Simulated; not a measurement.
# P: energy landscapes, part 2 of 3

This session takes P and sets out to break the symmetry and see whether a relaxation comes back.

DFT r2SCAN, scalar-relativistic, plane waves, PAW. The steps go on from the part before.

### Step 5. Relaxation of the disturbed structure

Edit input.yaml of step 4 so:

```diff
@@ -26 +26,6 @@
   eigenvalues: true
+relax:
+  adjacent_minimum: "off"
+  f_tol: 0.01
+  max_steps: 80
+  cell: { stress_tol: 0.1 }
```

Launch:

```
> dft run input.yaml --threads 2 --pin off --max-ram 5120MiB --backend cpu --events-out ev --progress --plain --runs-dir out
```

What it wrote:

```text
Warning: RAYON_NUM_THREADS=2 ignored (pool sized by the plan → 2); use --threads N
Engine: dft, x86_64-unknown-linux-gnu
Pseudopotentials: kind: paw
Pseudopotential: P, paw, valence charge 5, recommended cutoff 500 eV (meta_gga), P.paw
Functional definition: r2SCAN
  parameter k0 = 0.174
  parameter k1 = 0.065
  parameter a1 = 4.9479
  exchange = r2scan_x(k0 = k0, k1 = k1, a1 = a1)
  correlation = r2scan_c
Crystal: 8 atoms, lattice volume = 1063.544 Å³
Basis set: ecut = 500 eV, 26945 PW (Γ), exchange–correlation on 180×180×1024 points (64 copies of the dense FFT grid, shifted against one another)
Bands: 28, of which v1, the nominal top of the filled ones, is band 20 counted from 1 (19 counted from 0)
Symmetry: 1 space group operations
Space group: P1 (ITA 1), of the structure as read, at distance tolerance 1.0e-4 Å
k-points: 20 of 36 (time reversal used)
Non-local potential: P, projectors of the file, l = 0: 2, l = 1: 2, l = 2: 2
PAW form: soft (Blöchl's): semilocal exchange-correlation on the pseudo side does not see the compensation charge
PAW frozen core: P, regenerated for the run's functional (the file was generated under x = pbe(κ = 0.804, μ = 0.2195149727645171), c = pbe(β = 0.06672455060314922))
PAW one-centre angular grid: P, 302 points (default); XC on 160 Gauss nodes
Initial density: superposition of atomic densities (neutral atoms: chi_scale 0, normalization atom), corrected by the library's trained network
Initial wavefunctions: pseudopotential atomic-orbital guess
Functional: x = r2scan, c = r2scan; τ floored in thin density (d = 2e-4 eV/Å³)
SCF iter   1: F=—  HF=-6072.736642 eV  |F-HF|=—  |Δ(HF+E_count)|=         —  Δρ=2.07e-3  dr2=6.98e-2  dr2_τ=6.78e-2  ethr=1.77e-3  ⟨swp⟩=13.2  Hψ=4516  notcnv=0
preconditioner: auto → Resta (q_TF=auto, 1.579 Å⁻¹)  ε∞=1.6  [insulator: Δε(μ)=1.039 eV  Ē_g=9.374 eV  σ=0.050 eV  W_gap=1.00  n_scr=78 (ndim 8)  ℏωp=7.2 eV  f_vac=0.805  D(μ)=0.00/eV (n_scr^D=0)  ε∞_Penn≈1.6  vacuum switching on, ρ_ref=6.4e-3 e/Å³]
SCF iter   2: F=—  HF=-6072.782491 eV  |F-HF|=—  |Δ(HF+E_count)|=   4.58e-2  Δρ=9.81e-4  dr2=7.18e-3  dr2_τ=2.43e-4  ethr=1.74e-4  ⟨swp⟩=3.1  Hψ=1310  notcnv=0  defer=40
SCF iter   3: F=—  HF=-6072.783496 eV  |F-HF|=—  |Δ(HF+E_count)|=   1.00e-3  Δρ=3.48e-4  dr2=1.33e-3  dr2_τ=3.18e-5  ethr=1.79e-5  ⟨swp⟩=2.9  Hψ=983  notcnv=0  defer=40
SCF iter   4: F=—  HF=-6072.784011 eV  |F-HF|=—  |Δ(HF+E_count)|=   5.15e-4  Δρ=1.44e-4  dr2=1.80e-3  dr2_τ=1.01e-5  ethr=3.32e-6  ⟨swp⟩=2.5  Hψ=909  notcnv=0  defer=40
SCF iter   5: F=—  HF=-6072.783808 eV  |F-HF|=—  |Δ(HF+E_count)|=   2.03e-4  Δρ=5.76e-5  dr2=9.01e-5  dr2_τ=1.59e-6  ethr=3.32e-6  ⟨swp⟩=2.0  Hψ=662  notcnv=0  defer=40
SCF iter   6: F=—  HF=-6072.783838 eV  |F-HF|=—  |Δ(HF+E_count)|=   3.00e-5  Δρ=1.81e-5  dr2=3.70e-6  dr2_τ=1.73e-7  ethr=2.25e-7  ⟨swp⟩=3.0  Hψ=933  notcnv=0  defer=40
SCF iter   7: F=—  HF=-6072.783843 eV  |F-HF|=—  |Δ(HF+E_count)|=   4.90e-6  Δρ=5.47e-6  dr2=3.79e-7  dr2_τ=1.68e-8  ethr=9.26e-9  ⟨swp⟩=2.4  Hψ=1029  notcnv=0  defer=40
SCF iter   8: F=-6072.783844 eV  HF=-6072.783844 eV  |F-HF|=6.33e-8  |Δ(HF+E_count)|=   7.96e-7  Δρ=1.35e-6  dr2=2.20e-8  dr2_τ=6.90e-10  ethr=2.50e-10  ⟨swp⟩=15.0  Hψ=3560  notcnv=0
SCF 1 converged in 8 iterations: F = -6072.783844 eV  dr2 = 2.20e-8
relax step   1: F+E_penalty+E_count = -6072.78384366 eV  Δ(F+E_penalty+E_count) = +0.000e0 eV  max|allowed force component| = 1.180e0 eV/Å  Δτ_max = 0.0000 Å  P = +0.056 GPa  Ω = 1063.544 Å³  (8 SCF iters, dr2 threshold 1.00e-7 eV, accepted)
Crystal: 8 atoms, lattice volume = 1064.364 Å³
Basis set: ecut = 500 eV, 26963 PW (Γ), exchange–correlation on 180×180×1024 points (64 copies of the dense FFT grid, shifted against one another)
Initial density: handed on by an earlier stage of this run
Initial wavefunctions: those handed on with the density
iter 1 solved again at ethr=2.68e-4 eV; its pass at ethr=3.10e-3 eV (dr2=1.07e-1 eV) is discarded
SCF iter   1: F=—  HF=-6072.933932 eV  |F-HF|=—  |Δ(HF+E_count)|=         —  Δρ=2.96e-3  dr2=1.06e-1  dr2_τ=4.29e-2  ethr=2.68e-4  ⟨swp⟩=1.9  Hψ=4671  notcnv=0
preconditioner: auto → Resta (q_TF=auto, 1.579 Å⁻¹)  ε∞=1.6  [insulator: Δε(μ)=1.053 eV  Ē_g=9.370 eV  σ=0.050 eV  W_gap=1.00  n_scr=78 (ndim 8)  ℏωp=7.2 eV  f_vac=0.802  D(μ)=0.00/eV (n_scr^D=0)  ε∞_Penn≈1.6  vacuum switching on, ρ_ref=6.4e-3 e/Å³]
SCF iter   2: F=—  HF=-6072.954865 eV  |F-HF|=—  |Δ(HF+E_count)|=   2.09e-2  Δρ=1.54e-3  dr2=1.70e-2  dr2_τ=6.93e-4  ethr=2.65e-4  ⟨swp⟩=3.5  Hψ=1153  notcnv=0  defer=1
SCF iter   3: F=—  HF=-6072.957077 eV  |F-HF|=—  |Δ(HF+E_count)|=   2.21e-3  Δρ=4.90e-4  dr2=3.00e-3  dr2_τ=7.19e-5  ethr=4.24e-5  ⟨swp⟩=2.9  Hψ=1006  notcnv=0  defer=2
SCF iter   4: F=—  HF=-6072.957679 eV  |F-HF|=—  |Δ(HF+E_count)|=   6.02e-4  Δρ=2.00e-4  dr2=3.02e-3  dr2_τ=1.59e-5  ethr=7.50e-6  ⟨swp⟩=2.8  Hψ=1002  notcnv=0  defer=2
SCF iter   5: F=—  HF=-6072.957331 eV  |F-HF|=—  |Δ(HF+E_count)|=   3.48e-4  Δρ=9.42e-5  dr2=2.46e-4  dr2_τ=2.93e-6  ethr=7.50e-6  ⟨swp⟩=2.0  Hψ=672  notcnv=0  defer=2
SCF iter   6: F=—  HF=-6072.957338 eV  |F-HF|=—  |Δ(HF+E_count)|=   6.87e-6  Δρ=3.35e-5  dr2=1.16e-5  dr2_τ=2.13e-7  ethr=6.15e-7  ⟨swp⟩=2.3  Hψ=750  notcnv=0  defer=2
SCF iter   7: F=—  HF=-6072.957345 eV  |F-HF|=—  |Δ(HF+E_count)|=   6.32e-6  Δρ=1.00e-5  dr2=8.01e-7  dr2_τ=2.28e-8  ethr=2.00e-9  ⟨swp⟩=7.8  Hψ=3597  notcnv=0
SCF iter   8: F=-6072.957345 eV  HF=-6072.957345 eV  |F-HF|=4.53e-8  |Δ(HF+E_count)|=   7.71e-7  Δρ=2.17e-6  dr2=3.78e-8  dr2_τ=1.46e-9  ethr=2.00e-9  ⟨swp⟩=6.0  Hψ=2600  notcnv=0
SCF 2 converged in 8 iterations: F = -6072.957345 eV  dr2 = 3.78e-8
relax step   2: F+E_penalty+E_count = -6072.95734542 eV  Δ(F+E_penalty+E_count) = -1.735e-1 eV  max|allowed force component| = 5.003e-1 eV/Å  Δτ_max = 0.1056 Å  P = -0.045 GPa  Ω = 1064.364 Å³  energy of the carried Pulay correction = -1.251e-5 eV  (8 SCF iters, dr2 threshold 8.00e-7 eV, accepted)
Crystal: 8 atoms, lattice volume = 1063.460 Å³
Basis set: ecut = 500 eV, 26943 PW (Γ), exchange–correlation on 180×180×1024 points (64 copies of the dense FFT grid, shifted against one another)
iter 1 solved again at ethr=1.15e-4 eV; its pass at ethr=3.10e-3 eV (dr2=4.58e-2 eV) is discarded
SCF iter   1: F=—  HF=-6073.041147 eV  |F-HF|=—  |Δ(HF+E_count)|=         —  Δρ=1.69e-3  dr2=4.64e-2  dr2_τ=1.51e-2  ethr=1.15e-4  ⟨swp⟩=2.0  Hψ=4387  notcnv=0
preconditioner: auto → Resta (q_TF=auto, 1.579 Å⁻¹)  ε∞=1.6  [insulator: Δε(μ)=1.095 eV  Ē_g=9.408 eV  σ=0.050 eV  W_gap=1.00  n_scr=78 (ndim 8)  ℏωp=7.2 eV  f_vac=0.803  D(μ)=0.00/eV (n_scr^D=0)  ε∞_Penn≈1.6  vacuum switching on, ρ_ref=6.4e-3 e/Å³]
SCF iter   2: F=—  HF=-6073.043138 eV  |F-HF|=—  |Δ(HF+E_count)|=   1.99e-3  Δρ=8.78e-4  dr2=5.51e-3  dr2_τ=3.36e-4  ethr=1.15e-4  ⟨swp⟩=3.1  Hψ=1105  notcnv=0
SCF iter   3: F=—  HF=-6073.043753 eV  |F-HF|=—  |Δ(HF+E_count)|=   6.15e-4  Δρ=4.05e-4  dr2=9.93e-4  dr2_τ=2.47e-5  ethr=1.38e-5  ⟨swp⟩=2.5  Hψ=887  notcnv=0
SCF iter   4: F=—  HF=-6073.044235 eV  |F-HF|=—  |Δ(HF+E_count)|=   4.82e-4  Δρ=8.55e-5  dr2=4.78e-4  dr2_τ=3.12e-6  ethr=2.48e-6  ⟨swp⟩=3.0  Hψ=1012  notcnv=0
SCF iter   5: F=—  HF=-6073.044203 eV  |F-HF|=—  |Δ(HF+E_count)|=   3.17e-5  Δρ=5.04e-5  dr2=1.70e-4  dr2_τ=1.00e-6  ethr=1.20e-6  ⟨swp⟩=2.0  Hψ=713  notcnv=0
SCF iter   6: F=—  HF=-6073.044188 eV  |F-HF|=—  |Δ(HF+E_count)|=   1.60e-5  Δρ=1.91e-5  dr2=1.02e-5  dr2_τ=7.35e-8  ethr=4.24e-7  ⟨swp⟩=2.1  Hψ=671  notcnv=0
SCF iter   7: F=—  HF=-6073.044187 eV  |F-HF|=—  |Δ(HF+E_count)|=   5.61e-7  Δρ=6.43e-6  dr2=1.00e-6  dr2_τ=6.70e-9  ethr=2.55e-8  ⟨swp⟩=2.1  Hψ=809  notcnv=0
SCF iter   8: F=-6073.044187 eV  HF=-6073.044187 eV  |F-HF|=1.57e-8  |Δ(HF+E_count)|=   2.77e-7  Δρ=1.34e-6  dr2=1.83e-8  dr2_τ=5.04e-10  ethr=2.00e-9  ⟨swp⟩=8.5  Hψ=2903  notcnv=0
SCF 3 converged in 8 iterations: F = -6073.044187 eV  dr2 = 1.83e-8
relax step   3: F+E_penalty+E_count = -6073.04418724 eV  Δ(F+E_penalty+E_count) = -8.684e-2 eV  max|allowed force component| = 3.802e-2 eV/Å  Δτ_max = 0.0701 Å  P = +0.011 GPa  Ω = 1063.460 Å³  energy of the carried Pulay correction = +1.282e-6 eV  (8 SCF iters, dr2 threshold 8.00e-7 eV, accepted)
Crystal: 8 atoms, lattice volume = 1062.845 Å³
Basis set: ecut = 500 eV, 26931 PW (Γ), exchange–correlation on 180×180×1024 points (64 copies of the dense FFT grid, shifted against one another)
iter 1 solved again at ethr=4.55e-7 eV; its pass at ethr=3.10e-3 eV (dr2=1.82e-4 eV) is discarded
SCF iter   1: F=—  HF=-6073.044541 eV  |F-HF|=—  |Δ(HF+E_count)|=         —  Δρ=1.58e-4  dr2=1.82e-4  dr2_τ=1.52e-4  ethr=4.55e-7  ⟨swp⟩=3.5  Hψ=3926  notcnv=0
preconditioner: auto → Resta (q_TF=auto, 1.579 Å⁻¹)  ε∞=1.6  [insulator: Δε(μ)=1.079 eV  Ē_g=9.404 eV  σ=0.050 eV  W_gap=1.00  n_scr=78 (ndim 8)  ℏωp=7.2 eV  f_vac=0.802  D(μ)=0.00/eV (n_scr^D=0)  ε∞_Penn≈1.6  vacuum switching on, ρ_ref=6.4e-3 e/Å³]
SCF iter   2: F=—  HF=-6073.044720 eV  |F-HF|=—  |Δ(HF+E_count)|=   1.79e-4  Δρ=8.27e-5  dr2=3.98e-5  dr2_τ=9.99e-7  ethr=4.54e-7  ⟨swp⟩=2.0  Hψ=884  notcnv=0
SCF iter   3: F=—  HF=-6073.044739 eV  |F-HF|=—  |Δ(HF+E_count)|=   1.83e-5  Δρ=1.72e-5  dr2=6.39e-6  dr2_τ=1.42e-7  ethr=9.95e-8  ⟨swp⟩=3.0  Hψ=977  notcnv=0
SCF iter   4: F=—  HF=-6073.044739 eV  |F-HF|=—  |Δ(HF+E_count)|=   8.90e-8  Δρ=7.65e-6  dr2=3.65e-6  dr2_τ=2.74e-8  ethr=1.60e-8  ⟨swp⟩=2.8  Hψ=1068  notcnv=0
SCF iter   5: F=—  HF=-6073.044738 eV  |F-HF|=—  |Δ(HF+E_count)|=   3.59e-7  Δρ=3.58e-6  dr2=4.18e-7  dr2_τ=5.89e-9  ethr=9.13e-9  ⟨swp⟩=2.0  Hψ=684  notcnv=0
SCF iter   6: F=-6073.044738 eV  HF=-6073.044738 eV  |F-HF|=1.01e-9  |Δ(HF+E_count)|=   3.24e-8  Δρ=1.39e-6  dr2=2.43e-8  dr2_τ=2.61e-10  ethr=2.26e-10  ⟨swp⟩=6.3  Hψ=3070  notcnv=0
SCF 4 converged in 6 iterations: F = -6073.044738 eV  dr2 = 2.43e-8
relax step   4: F+E_penalty+E_count = -6073.04473832 eV  Δ(F+E_penalty+E_count) = -5.511e-4 eV  max|allowed force component| = 1.126e-2 eV/Å  Δτ_max = 0.0063 Å  P = -0.004 GPa  Ω = 1062.845 Å³  energy of the carried Pulay correction = +1.066e-5 eV  (6 SCF iters, dr2 threshold 9.03e-8 eV, accepted)
Crystal: 8 atoms, lattice volume = 1062.933 Å³
iter 1 solved again at ethr=6.14e-8 eV; its pass at ethr=3.10e-3 eV (dr2=2.45e-5 eV) is discarded
SCF iter   1: F=—  HF=-6073.044773 eV  |F-HF|=—  |Δ(HF+E_count)|=         —  Δρ=6.25e-5  dr2=2.34e-5  dr2_τ=2.22e-5  ethr=6.14e-8  ⟨swp⟩=3.6  Hψ=3735  notcnv=0
preconditioner: auto → Resta (q_TF=auto, 1.579 Å⁻¹)  ε∞=1.6  [insulator: Δε(μ)=1.085 eV  Ē_g=9.406 eV  σ=0.050 eV  W_gap=1.00  n_scr=78 (ndim 8)  ℏωp=7.2 eV  f_vac=0.803  D(μ)=0.00/eV (n_scr^D=0)  ε∞_Penn≈1.6  vacuum switching on, ρ_ref=6.4e-3 e/Å³]
SCF iter   2: F=—  HF=-6073.044798 eV  |F-HF|=—  |Δ(HF+E_count)|=   2.52e-5  Δρ=3.43e-5  dr2=6.37e-6  dr2_τ=1.87e-7  ethr=5.84e-8  ⟨swp⟩=2.0  Hψ=885  notcnv=0
SCF iter   3: F=—  HF=-6073.044808 eV  |F-HF|=—  |Δ(HF+E_count)|=   1.06e-5  Δρ=7.15e-6  dr2=1.52e-6  dr2_τ=3.75e-8  ethr=1.59e-8  ⟨swp⟩=3.0  Hψ=985  notcnv=0
SCF iter   4: F=—  HF=-6073.044808 eV  |F-HF|=—  |Δ(HF+E_count)|=   2.46e-7  Δρ=2.33e-6  dr2=3.89e-7  dr2_τ=2.74e-9  ethr=3.79e-9  ⟨swp⟩=2.3  Hψ=921  notcnv=0
SCF iter   5: F=—  HF=-6073.044808 eV  |F-HF|=—  |Δ(HF+E_count)|=   3.01e-8  Δρ=1.11e-6  dr2=4.82e-8  dr2_τ=5.37e-10  ethr=9.72e-10  ⟨swp⟩=2.1  Hψ=718  notcnv=0
SCF iter   6: F=-6073.044808 eV  HF=-6073.044808 eV  |F-HF|=5.76e-10  |Δ(HF+E_count)|=   1.42e-9  Δρ=4.63e-7  dr2=1.91e-9  dr2_τ=3.56e-11  ethr=1.98e-11  ⟨swp⟩=5.6  Hψ=3058  notcnv=0
SCF 5 converged in 6 iterations: F = -6073.044808 eV  dr2 = 1.91e-9
relax step   5: F+E_penalty+E_count = -6073.04480803 eV  Δ(F+E_penalty+E_count) = -6.971e-5 eV  max|allowed force component| = 3.162e-3 eV/Å  Δτ_max = 0.0028 Å  P = +0.000 GPa  Ω = 1062.933 Å³  energy of the carried Pulay correction = +9.327e-6 eV  (6 SCF iters, dr2 threshold 7.92e-9 eV, accepted)
Initial wavefunctions: pseudopotential atomic-orbital guess (no wavefunctions were taken with the density)
iter 1 solved again at ethr=2.28e-7 eV; its pass at ethr=3.10e-3 eV (dr2=9.10e-5 eV) is discarded
SCF iter   1: F=—  HF=-6073.044791 eV  |F-HF|=—  |Δ(HF+E_count)|=         —  Δρ=5.06e-7  dr2=2.29e-9  dr2_τ=1.65e-10  ethr=2.28e-7  ⟨swp⟩=4.2  Hψ=6090  notcnv=0
eigensolver tolerance schedule: the retry pair's looser diagonalisation over-reported the residual by 39732.33 of it (diagonalisation noise at an unbounded share of the residual, at the tolerance the schedule requests for it); recorded, not acted on — ethr = c·dr2/N_el stays at c = 1.0e-1
preconditioner: auto → Resta (q_TF=auto, 1.579 Å⁻¹)  ε∞=1.6  [insulator: Δε(μ)=1.084 eV  Ē_g=9.406 eV  σ=0.050 eV  W_gap=1.00  n_scr=78 (ndim 8)  ℏωp=7.2 eV  f_vac=0.803  D(μ)=0.00/eV (n_scr^D=0)  ε∞_Penn≈1.6  vacuum switching on, ρ_ref=6.4e-3 e/Å³]
SCF iter   2: F=—  HF=-6073.044798 eV  |F-HF|=—  |Δ(HF+E_count)|=   7.36e-6  Δρ=3.20e-7  dr2=1.21e-9  dr2_τ=5.76e-11  ethr=5.73e-12  ⟨swp⟩=4.5  Hψ=1789  notcnv=0
SCF iter   3: F=—  HF=-6073.044798 eV  |F-HF|=—  |Δ(HF+E_count)|=   5.04e-9  Δρ=1.94e-7  dr2=5.48e-10  dr2_τ=9.79e-12  ethr=3.02e-12  ⟨swp⟩=2.4  Hψ=789  notcnv=0
SCF iter   4: F=—  HF=-6073.044798 eV  |F-HF|=—  |Δ(HF+E_count)|=   2.42e-9  Δρ=9.99e-8  dr2=3.99e-10  dr2_τ=5.27e-12  ethr=1.00e-12  ⟨swp⟩=9.9  Hψ=2773  notcnv=0
SCF iter   5: F=-6073.044798 eV  HF=-6073.044798 eV  |F-HF|=5.21e-10  |Δ(HF+E_count)|=  6.82e-10  Δρ=5.03e-8  dr2=8.01e-11  dr2_τ=7.95e-13  ethr=1.00e-12  ⟨swp⟩=5.0  Hψ=1793  notcnv=0
SCF 6 converged in 5 iterations: F = -6073.044798 eV  dr2 = 8.01e-11
relax step   6: F+E_penalty+E_count = -6073.04479805 eV  Δ(F+E_penalty+E_count) = +9.977e-6 eV  max|allowed force component| = 3.163e-3 eV/Å  Δτ_max = 0.0000 Å  P = +0.000 GPa  Ω = 1062.933 Å³  stress off target by 1.68e-3 GPa  SCF on the basis re-selected at this cell (its energy is not comparable with the rows above)  (5 SCF iters)
basis re-selected at this cell: Δ(F+E_penalty+E_count) = +9.977e-6 eV, ΔP = +0.000 GPa vs the last step (what re-selecting the basis moved, of the pressure what is left beyond the Pulay correction that the steps carried, after the strain that the cell walked since its last selection, with what the two solves' SCF thresholds leave and, on support functions, any second-order correction that the steps lacked; it is no measure of the basis error at this ecutwfc). This SCF's stress stands 1.68e-3 GPa from its target on what of the cell is left free (relax.cell.stress_tol is 1.00e-1 GPa) and its largest allowed force component is 3.16e-3 eV/Å (relax.f_tol is 1.00e-2 eV/Å): within both
SCF converged after 5 iterations
Free energy (F): -6073.044798 eV
Harris-Foulkes:  -6073.044798 eV  (|F-HF|=5.21e-10)
Internal energy: -6073.044798 eV  (E = F + TS)
E sigma→0 (E₀):  -6073.044798 eV
Fermi energy:    -2.918014 eV
--- Per-component energies (eV) ---
  E_band       = -398.424890
  E_kinetic    = 558.456789
  E_local      = -22003.206021  (includes V_loc(G=0)·N_el)
  E_nonlocal   = 266.409582
  E_hartree    = 10668.323121
  E_xc         = -464.536961
  E_vxc        = -518.884412  (∫ρ·V_xc dr)
  E_paw        = -4606.111519  (= ΣΔE_a)
  E_vpaw       = -62.707627  (= ΣTr[D̂ρ^β])
  E_aug_tail   = 0.000004  (compensation charges beyond the density's cutoff)
  E_vtau       = 24.860203  (kinetic-family band-sum trace: ∫τ·v_τ [+ j·A + Jᵃ·Aᵃ] dr)
  E_ewald      = 9508.346944
  E_core_change = -0.726737  (= ΣΔE_core)
  E_smearing   = -0.000000  (= −TS)
  E_closure    = 0.000000  (closes the sum)
  Σ components = -6073.044798   (vs F -6073.044798, Δ=0.00e0)
--- Forces (eV/Å), atoms counted from 1 ---
  atom   1  P     -0.00316333     0.00026031    -0.00031530
  atom   2  P      0.00115441    -0.00034536    -0.00083984
  atom   3  P     -0.00110965     0.00122522     0.00091370
  atom   4  P      0.00308577     0.00057501     0.00036910
  atom   5  P     -0.00095409    -0.00136151     0.00074740
  atom   6  P     -0.00060893     0.00125195    -0.00217222
  atom   7  P      0.00102694     0.00046795    -0.00071726
  atom   8  P      0.00056889    -0.00207612     0.00201417
  max |Σ_I F_I| component: 2.55e-6 eV/Å
--- Stress (GPa, compression-positive) ---
       -0.000502       0.000130      -0.000686
        0.000130       0.000513      -0.000044
       -0.000686      -0.000044       0.001455
  P = ⅓ Tr σ = 0.0005 GPa (0.005 kbar)
--- Band table (eV; the first three rows and the last of 20) ---
  k-point 0: bands = ["-19.3035", "-16.7047", "-15.9574", "-15.9565", "-13.8790", "-13.8780", "-13.1459", "-9.4983", "-8.7398", "-8.7388", "-8.2739", "-8.2005", "-8.1747", "-8.1729", "-7.1018", "-5.4420", "-5.1651", "-4.6128", "-4.6115", "-3.4601", "-2.3759", "-1.6410", "-0.8872", "-0.8862", "-0.5558", "0.0314", "0.5804", "0.5815"]
  k-point 1: bands = ["-19.1812", "-16.6668", "-16.5248", "-16.0397", "-13.7433", "-13.1833", "-13.1750", "-9.6568", "-9.3591", "-8.9364", "-8.2026", "-8.0502", "-7.7547", "-7.5053", "-7.3317", "-6.0004", "-5.0028", "-4.9199", "-4.6129", "-3.7432", "-2.0348", "-1.0034", "-0.8946", "-0.4432", "-0.4274", "-0.1688", "0.1061", "0.5139"]
  k-point 2: bands = ["-18.8176", "-17.4308", "-16.5610", "-16.2185", "-13.4786", "-13.2304", "-11.9489", "-10.0762", "-9.7349", "-9.0036", "-8.7125", "-8.1936", "-7.1503", "-7.1284", "-6.8908", "-6.4096", "-5.3487", "-4.8220", "-4.7263", "-4.2557", "-1.4402", "-1.3569", "-1.0818", "-0.5359", "-0.0434", "0.5263", "0.5604", "1.0561"]
  k-point 19: bands = ["-18.1612", "-18.1612", "-16.3165", "-16.3165", "-13.4631", "-13.4631", "-12.2537", "-12.2536", "-8.7947", "-8.7947", "-6.5097", "-6.5097", "-6.3500", "-6.3499", "-6.2813", "-6.2812", "-5.4900", "-5.4899", "-4.8944", "-4.8944", "-2.0201", "-2.0201", "-1.1064", "-1.1063", "-0.9838", "-0.9837", "0.4876", "0.4876"]
--- Relaxed structure (5 steps of the walk, 5 accepted, 1 SCFs on fresh bases) ---
  F+E_penalty+E_count = -6073.04479805 eV   max|allowed force component| = 3.163e-3 eV/Å   (the final SCF, on the basis selected at the relaxed cell)
  cell:  # Å, volume = 1062.9326 Å³
    - [-3.2897763077814535, 0.0006098584795759982, -4.634874392788353]
    - [-3.2889373672947055, -0.0006869003349441461, 4.634278956028066]
    - [0.0004080813765175207, 34.86219049054516, -0.004875102377643866]
  atoms:
    - { symbol: P, position: [0.2041705174253181, 0.7955507211183921, 0.9700997969760907] }
    - { symbol: P, position: [0.7043604779059716, 0.2957973946228051, 0.9701111524215412] }
    - { symbol: P, position: [0.29563995914189833, 0.7042025273228215, 0.029879686312793505] }
    - { symbol: P, position: [0.7958293671096263, 0.20444856778861603, 0.02989114240952] }
    - { symbol: P, position: [0.2042954498879481, 0.29564432245612005, 0.029919464952324486] }
    - { symbol: P, position: [0.7041358196249715, 0.7958617677325893, 0.029869841960620796] }
    - { symbol: P, position: [0.7957057424626125, 0.7043558322822404, 0.9700897368754011] }
    - { symbol: P, position: [0.2958626664416525, 0.20413886667641568, 0.9701391780917079] }
```

Wall time 7.1 min (2 threads of Intel Xeon Platinum 8488C (Sapphire Rapids), shared host); peak memory 3.1 GiB.

Step by step:

```csv
step,energy from step 1 (eV/cell),largest force component (eV/Å),pressure (GPa),volume (Å³)
1,0.0000,1.1796,0.06,1063.54
2,-0.1735,0.5003,-0.04,1064.36
3,-0.2603,0.0380,0.01,1063.46
4,-0.2609,0.0113,0.00,1062.85
5,-0.2610,0.0032,0.00,1062.93
6,-0.2610,0.0032,0.00,1062.93
```

Step 1 is the start. Step 6 repeats the geometry before it on a plane-wave basis chosen anew for that cell, so its energy need not be comparable with the rows above.

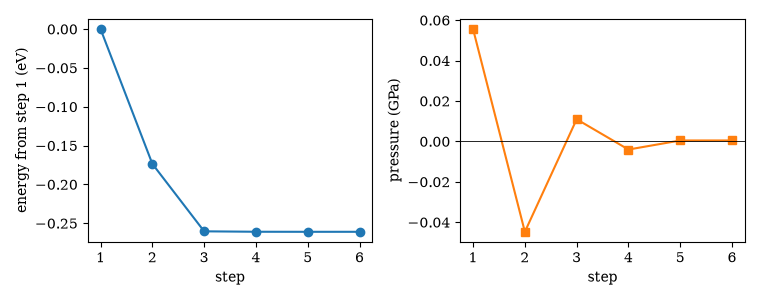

Energy and pressure along the relaxation.

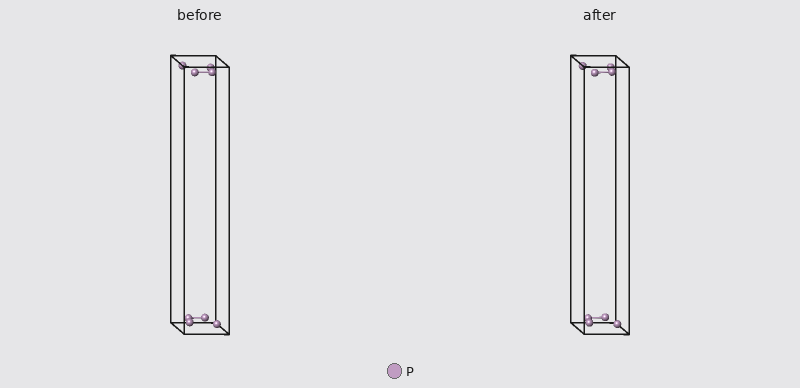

Before and after, at one scale. The change is too small to see at this scale.

|  | before | after | change |
| --- | --- | --- | --- |
| a (Å) | 5.685 | 5.684 | 0.0 % |
| b (Å) | 5.685 | 5.683 | 0.0 % |
| c (Å) | 34.859 | 34.862 | 0.0 % |
| α (°) | 90.00 | 90.01 | 0.0 % |
| β (°) | 90.00 | 89.99 | 0.0 % |
| volume (Å³/atom) | 132.94 | 132.87 | -0.1 % |
| shortest distance (Å) | 2.103 | 2.205 | +4.9 % |
| space group (0.01 Å) | P1 | Pmna | changed |

### Step 6. Zero of energy

The reference gives a free energy of -3036.5192 eV, pressure 0.00 GPa, largest force 0.000 eV/Å and gap on the mesh 1.10 eV. It was computed beforehand with the settings of the runs below.

(Part 2 of 3 ends here.)
